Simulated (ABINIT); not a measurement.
**Effective mass calculation of PbF₂ (part 1 of 2)**

The run: effective mass calculation of PbF₂ (3 atoms in the cell). Method and program: Kohn-Sham DFT of a periodic cell, LDA, PseudoDojo NC SR LDA v0.4.1 standard, no spin polarisation (ABINIT 10.8.3).

The structure derives from an entry of the Crystallography Open Database.

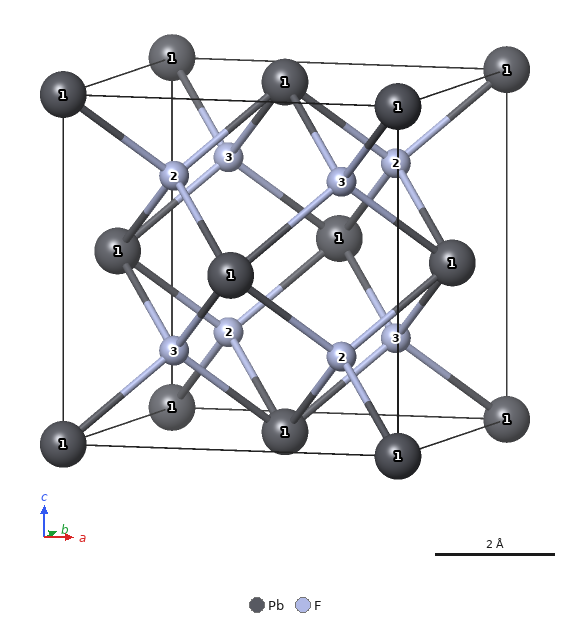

Fig. 1: The structure (ball-and-stick view of the cell 4 times as large as that of the calculation, set on its symmetry axes, seen slightly off an axis; atoms are numbered from 1 in the order of the input). An atom can appear more than once, as a periodic image. Near neighbours in the periodic cell (some may lie outside the picture): Pb has 8 F at 2.57 Å; F has 4 Pb at 2.57 Å.

### The input
```
# Datasets
ndtset 3

# Pseudopotentials
pp_dirpath "./"
pseudos "Pb.upf, F.upf"

# Structure
acell 3*1.0
rprim
     0.0000000000     5.6005057265     5.6005057265
     5.6005057265     0.0000000000     5.6005057265
     5.6005057265     5.6005057265     0.0000000000
ntypat 2
znucl 82 9
natom 3
typat 1 2 2
xred
            0.0            0.0            0.0
            3/4            3/4            3/4
            1/4            1/4            1/4

# Plane-wave basis
ecut 952.398519 eV

# Exchange and correlation
ixc 7

# Bands and occupations
occopt 1

# SCF cycle
nstep 80
diemac 6.0

# Output
iomode 3
prteig 0
prtebands 0

# Dataset 1: ground state
kptopt1 1
ngkpt1 6 6 6
nshiftk1 1
shiftk1 0.0 0.0 0.0
nband1 14
tolvrs1 1.0e-14
prtden1 1
prtwf1 0

# Datasets 2 and 3: the band edges
kptopt2 0
nkpt2 2
kpt2
  -1/3 1/3 1/6
  1/2 1/2 0.0
istwfk2 2*1
nband2 20
getden2 1
kptopt3 0
nkpt3 2
kpt3
  -1/3 1/3 1/6
  1/2 1/2 0.0
istwfk3 2*1
nband3 20
getden3 1

# Dataset 2: bands at fixed density
iscf2 -2
nbdbuf2 2
tolwfr2 1.0e-20
nstep2 200

# Dataset 3: effective masses
iscf3 -3
getwfk3 2
rfelfd3 2
rfdir3 1 1 1
nqpt3 1
qpt3 0.0 0.0 0.0
tolwfr3 1.0e-20
nbdbuf3 2
nstep3 200
efmas3 1
efmas_bands3 14 14 15 15
efmas_calc_dirs3 1
efmas_n_dirs3 5
efmas_dirs3
  1 0 0
  0 1 0
  0 0 1
  1 1 0
  1 1 1
efmas_ntheta3 100
prtwf3 0
prtden3 0
prtpot3 0
```

Run as:
```bash
abinit run.abi > log 2>&1
```

### Log
```
.Version 10.8.3 of ABINIT
 DATASET    1 : space group Fm -3 m (#225); Bravais cF (face-center cubic)
================================================================================
 Values of the parameters that define the memory need for DATASET  1.
     intxc =       0    ionmov =       0      iscf =       7    lmnmax =       6
     lnmax =       6     mgfft =      45  mpssoang =       3    mqgrid =    3001
     natom =       3  nloc_mem =       1    nspden =       1   nspinor =       1
    nsppol =       1      nsym =      48    n1xccc =    2501    ntypat =       2
    occopt =       1   xclevel =       1
       mpw =        3497          nfft =       91125          nkpt =          16
================================================================================
================================================================================

 DATASET    2 : space group Fm -3 m (#225); Bravais cF (face-center cubic)
================================================================================
 Values of the parameters that define the memory need for DATASET  2.
     intxc =       0    ionmov =       0      iscf =      -2    lmnmax =       6
     lnmax =       6     mgfft =      45  mpssoang =       3    mqgrid =    3001
     natom =       3  nloc_mem =       1    nspden =       1   nspinor =       1
    nsppol =       1      nsym =      48    n1xccc =    2501    ntypat =       2
    occopt =       1   xclevel =       1
       mpw =        3490          nfft =       91125          nkpt =           2
================================================================================
================================================================================

 DATASET    3 : space group Fm -3 m (#225); Bravais cF (face-center cubic)
================================================================================
 Values of the parameters that define the memory need for DATASET  3 (RF).
     intxc =       0      iscf =      -3    lmnmax =      18     lnmax =       6
     mgfft =      45  mpssoang =       3    mqgrid =    3001     natom =       3
  nloc_mem =       1    nspden =       1   nspinor =       1    nsppol =       1
      nsym =      48    n1xccc =    2501    ntypat =       2    occopt =       1
   xclevel =       1
      nfft =       91125          nkpt =           2
================================================================================
================================================================================

--------------------------------------------------------------------------------
------------- Echo of variables that govern the present computation ------------
--------------------------------------------------------------------------------
 -outvars: echo values of preprocessed input variables --------
            acell      1.0000000000E+00  1.0000000000E+00  1.0000000000E+00 Bohr
              amu      2.07200000E+02  1.89984032E+01
           diemac      6.00000000E+00
             ecut      3.50000000E+01 Hartree
           getden1          0
           getden2          1
           getden3          1
           getwfk1          0
           getwfk2          0
           getwfk3          2
             iscf1          7
             iscf2         -2
             iscf3         -3
              ixc           7
           jdtset        1    2    3
           kptopt1          1
           kptopt2          0
           kptopt3          0
         kptrlatt        6    0    0      0    6    0      0    0    6
          kptrlen1     4.75218669E+01
          kptrlen2     3.00000000E+01
          kptrlen3     3.00000000E+01
            natom           3
            nband1         14
            nband2         20
            nband3         20
           nbdbuf1          0
           nbdbuf2          2
           nbdbuf3          2
           ndtset           3
            ngfft          45      45      45
             nkpt1         16
             nkpt2          2
             nkpt3          2
             nqpt1          0
             nqpt2          0
             nqpt3          1
            nstep1         80
            nstep2        200
            nstep3        200
             nsym          48
           ntypat           2
        optdriver1          0
        optdriver2          0
        optdriver3          1
           prtden1          1
           prtden2          1
           prtden3          0
        prtebands           0
           prteig           0
            prtwf1          0
            prtwf2          1
            prtwf3          0
           rfelfd1          0
           rfelfd2          0
           rfelfd3          2
            rprim      0.0000000000E+00  5.6005057265E+00  5.6005057265E+00
                       5.6005057265E+00  0.0000000000E+00  5.6005057265E+00
                       5.6005057265E+00  5.6005057265E+00  0.0000000000E+00
           shiftk1     0.00000000E+00  0.00000000E+00  0.00000000E+00
           shiftk2     5.00000000E-01  5.00000000E-01  5.00000000E-01
           shiftk3     5.00000000E-01  5.00000000E-01  5.00000000E-01
          spgroup         225
           tolvrs1     1.00000000E-14
           tolvrs2     0.00000000E+00
           tolvrs3     0.00000000E+00
           tolwfr1     0.00000000E+00
           tolwfr2     1.00000000E-20
           tolwfr3     1.00000000E-20
            typat      1  2  2
           useylm1          0
           useylm2          0
           useylm3          1
           xangst      0.0000000000E+00  0.0000000000E+00  0.0000000000E+00
                       4.4454899970E+00  4.4454899970E+00  4.4454899970E+00
                       1.4818299990E+00  1.4818299990E+00  1.4818299990E+00
            xcart      0.0000000000E+00  0.0000000000E+00  0.0000000000E+00
                       8.4007585897E+00  8.4007585897E+00  8.4007585897E+00
                       2.8002528632E+00  2.8002528632E+00  2.8002528632E+00
             xred      0.0000000000E+00  0.0000000000E+00  0.0000000000E+00
                       7.5000000000E-01  7.5000000000E-01  7.5000000000E-01
                       2.5000000000E-01  2.5000000000E-01  2.5000000000E-01
            znucl       82.00000    9.00000

================================================================================

 chkinp: Checking input parameters for consistency, jdtset=   1.

 chkinp: Checking input parameters for consistency, jdtset=   2.

 chkinp: Checking input parameters for consistency, jdtset=   3.

================================================================================
== DATASET  1 ==================================================================

--- !DatasetInfo
iteration_state: {dtset: 1, }
dimensions: {natom: 3, nkpt: 16, mband: 14, nsppol: 1, nspinor: 1, nspden: 1, mpw: 3497, }
cutoff_energies: {ecut:  35.0, pawecutdg:  -1.0, }
electrons: {nelect:   2.80000000E+01, charge:   0.00000000E+00, occopt:   1.00000000E+00, tsmear:   1.00000000E-02, }
meta: {optdriver: 0, ionmov: 0, optcell: 0, iscf: 7, paral_kgb: 0, }
...

 Exchange-correlation functional for the present dataset will be:
  LDA: Perdew-Wang 92 LSD fit to Ceperley-Alder data - ixc=7
  J.P.Perdew and Y.Wang, PRB 45, 13244 (1992)

 Real(R)+Recip(G) space primitive vectors, cartesian coordinates (Bohr,Bohr^-1):
 R(1)=  0.0000000  5.6005057  5.6005057  G(1)= -0.0892777  0.0892777  0.0892777
 R(2)=  5.6005057  0.0000000  5.6005057  G(2)=  0.0892777 -0.0892777  0.0892777
 R(3)=  5.6005057  5.6005057  0.0000000  G(3)=  0.0892777  0.0892777 -0.0892777
 Unit cell volume ucvol=  3.5132717E+02 bohr^3
 Angles (23,13,12)=  6.00000000E+01  6.00000000E+01  6.00000000E+01 degrees

 getcut: wavevector=  0.0000  0.0000  0.0000  ngfft=  45  45  45
         ecut(hartree)=     35.000   => boxcut(ratio)=   2.08599

--- Pseudopotential description ------------------------------------------------
- pspini: atom type   1  psp file is ./Pb.upf
  82.00000  14.00000  180309                  znucl, zion, pspdat
12 -1012 2 -1 1638                            pspcod,pspxc,lmax,lloc,mmax
     nproj     2     2     2

- pspini: atom type   2  psp file is ./F.upf
   9.00000   7.00000  201202                  znucl, zion, pspdat
12 -1012 2 -1 824                             pspcod,pspxc,lmax,lloc,mmax
     nproj     2     2     1

   1.51292316E+03                                ecore*ucvol(ha*bohr**3)
--------------------------------------------------------------------------------

================================================================================

--- !BeginCycle
iteration_state: {dtset: 1, }
solver: {iscf: 7, nstep: 80, nline: 4, wfoptalg: 0, }
tolerances: {tolvrs: 1.00E-14, }
...

     iter   Etot(hartree)      deltaE(h)  residm     vres2
 ETOT  1  -118.60956801791    -1.186E+02 3.020E-01 6.990E+00
 ETOT  2  -119.33496064859    -7.254E-01 4.024E-02 8.133E+02
 ETOT  3  -119.38101981873    -4.606E-02 2.704E-04 5.980E+02
 ETOT  4  -119.39626223120    -1.524E-02 2.758E-05 5.146E+02
 ETOT  5  -119.48967924712    -9.342E-02 4.314E-03 3.627E+01
 ETOT  6  -119.49486738738    -5.188E-03 3.280E-04 1.286E+01
 ETOT  7  -119.49738380145    -2.516E-03 3.903E-05 4.091E-01
 ETOT  8  -119.49745908072    -7.528E-05 1.038E-06 6.380E-02
 ETOT  9  -119.49746890895    -9.828E-06 6.803E-08 1.628E-02
 ETOT 10  -119.49747232148    -3.413E-06 7.851E-08 1.093E-04
 ETOT 11  -119.49747234795    -2.647E-08 1.062E-09 5.794E-06
 ETOT 12  -119.49747234914    -1.189E-09 8.230E-11 2.044E-06
 ETOT 13  -119.49747234953    -3.880E-10 7.711E-12 2.099E-07
 ETOT 14  -119.49747234956    -3.185E-11 1.337E-12 1.327E-08
 ETOT 15  -119.49747234957    -7.773E-12 4.172E-14 6.804E-10
 ETOT 16  -119.49747234957    -6.111E-13 4.003E-15 4.034E-12
 ETOT 17  -119.49747234957    -2.274E-12 6.969E-17 2.834E-14
 ETOT 18  -119.49747234958    -2.743E-12 4.120E-18 1.281E-14
 ETOT 19  -119.49747234957     5.954E-12 3.549E-19 1.092E-15

 At SCF step   19       vres2   =  1.09E-15 < tolvrs=  1.00E-14 =>converged.

 Cartesian components of stress tensor (hartree/bohr^3)
  sigma(1 1)=  2.05763373E-04  sigma(3 2)=  0.00000000E+00
  sigma(2 2)=  2.05763373E-04  sigma(3 1)=  0.00000000E+00
  sigma(3 3)=  2.05763373E-04  sigma(2 1)=  0.00000000E+00

--- !ResultsGS
iteration_state: {dtset: 1, }
comment   : Summary of ground state results
lattice_vectors:
- [  0.0000000,   5.6005057,   5.6005057, ]
- [  5.6005057,   0.0000000,   5.6005057, ]
- [  5.6005057,   5.6005057,   0.0000000, ]
lattice_lengths: [   7.92031,    7.92031,    7.92031, ]
lattice_angles: [ 60.000,  60.000,  60.000, ] # degrees, (23, 13, 12)
lattice_volume:   3.5132717E+02
convergence: {deltae:  5.954E-12, res2:  1.092E-15, residm:  3.549E-19, diffor: null, }
etotal    :  -1.19497472E+02
entropy   :   0.00000000E+00
fermie    :   2.18990625E-02
cartesian_stress_tensor: # hartree/bohr^3
- [  2.05763373E-04,   0.00000000E+00,   0.00000000E+00, ]
- [  0.00000000E+00,   2.05763373E-04,   0.00000000E+00, ]
- [  0.00000000E+00,   0.00000000E+00,   2.05763373E-04, ]
pressure_GPa:  -6.0538E+00
xred      :
- [  0.0000E+00,   0.0000E+00,   0.0000E+00, Pb]
- [  7.5000E-01,   7.5000E-01,   7.5000E-01,  F]
- [  2.5000E-01,   2.5000E-01,   2.5000E-01,  F]
cartesian_forces: # hartree/bohr
- [ -0.00000000E+00,  -0.00000000E+00,  -0.00000000E+00, ]
- [ -0.00000000E+00,  -0.00000000E+00,  -0.00000000E+00, ]
- [ -0.00000000E+00,  -0.00000000E+00,  -0.00000000E+00, ]
force_length_stats: {min:   0.00000000E+00, max:   0.00000000E+00, mean:   0.00000000E+00, }
...

 Integrated electronic density in atomic spheres:
 ------------------------------------------------
 Atom  Sphere_radius  Integrated_density
    1        2.00000         10.03819712
    2        2.00000          6.97059970
    3        2.00000          6.97059970
================================================================================

 ----iterations are completed or convergence reached----

 Mean square residual over all n,k,spin=   17.772E-21; max=  35.488E-20
 reduced coordinates (array xred) for    3 atoms
       0.000000000000      0.000000000000      0.000000000000
       0.750000000000      0.750000000000      0.750000000000
       0.250000000000      0.250000000000      0.250000000000
 rms dE/dt=  0.0000E+00; max dE/dt=  0.0000E+00; dE/dt below (all hartree)
    1       0.000000000000      0.000000000000      0.000000000000
    2       0.000000000000      0.000000000000      0.000000000000
    3       0.000000000000      0.000000000000      0.000000000000

 cartesian coordinates (angstrom) at end:
    1      0.00000000000000     0.00000000000000     0.00000000000000
    2      4.44548999697745     4.44548999697745     4.44548999697745
    3      1.48182999899248     1.48182999899248     1.48182999899248

 cartesian forces (hartree/bohr) at end:
    1     -0.00000000000000    -0.00000000000000    -0.00000000000000
    2     -0.00000000000000    -0.00000000000000    -0.00000000000000
    3     -0.00000000000000    -0.00000000000000    -0.00000000000000
 frms,max,avg= 0.0000000E+00 0.0000000E+00   0.000E+00  0.000E+00  0.000E+00 h/b

 cartesian forces (eV/Angstrom) at end:
    1     -0.00000000000000    -0.00000000000000    -0.00000000000000
    2     -0.00000000000000    -0.00000000000000    -0.00000000000000
    3     -0.00000000000000    -0.00000000000000    -0.00000000000000
 frms,max,avg= 0.0000000E+00 0.0000000E+00   0.000E+00  0.000E+00  0.000E+00 e/A
 length scales=  1.000000000000  1.000000000000  1.000000000000 bohr
              =  0.529177210544  0.529177210544  0.529177210544 angstroms
 Fermi (or HOMO) energy (hartree) =   0.02190   Average Vxc (hartree)=  -0.37837
 Eigenvalues (hartree) for nkpt=  16  k points:
 kpt#   1, nband= 14, wtk=  0.00463, kpt=  0.0000  0.0000  0.0000 (reduced coord)
  -0.73584   -0.71118   -0.49929   -0.49929   -0.49929   -0.49660   -0.49660   -0.15045
  -0.06771   -0.06771   -0.06771   -0.04930   -0.04930   -0.04930
 prteigrs : prtvol=0 or 1, do not print more k-points.

--- !EnergyTerms
iteration_state     : {dtset: 1, }
comment             : Components of total free energy in Hartree
kinetic             :  6.67181962062524E+01
hartree             :  2.90115717822204E+01
xc                  : -3.05180836394513E+01
Ewald energy        : -7.89706438645623E+01
psp_core            :  4.30630850373426E+00
local_psp           : -9.03452572043989E+01
non_local_psp       : -1.96995641333640E+01
total_energy        : -1.19497472349570E+02
total_energy_eV     : -3.25169187552257E+03
band_energy         : -8.89465742016966E+00
...

 Cartesian components of stress tensor (hartree/bohr^3)
  sigma(1 1)=  2.05763373E-04  sigma(3 2)=  0.00000000E+00
  sigma(2 2)=  2.05763373E-04  sigma(3 1)=  0.00000000E+00
  sigma(3 3)=  2.05763373E-04  sigma(2 1)=  0.00000000E+00

-Cartesian components of stress tensor (GPa)         [Pressure= -6.0538E+00 GPa]
- sigma(1 1)=  6.05376744E+00  sigma(3 2)=  0.00000000E+00
- sigma(2 2)=  6.05376744E+00  sigma(3 1)=  0.00000000E+00
- sigma(3 3)=  6.05376744E+00  sigma(2 1)=  0.00000000E+00
```
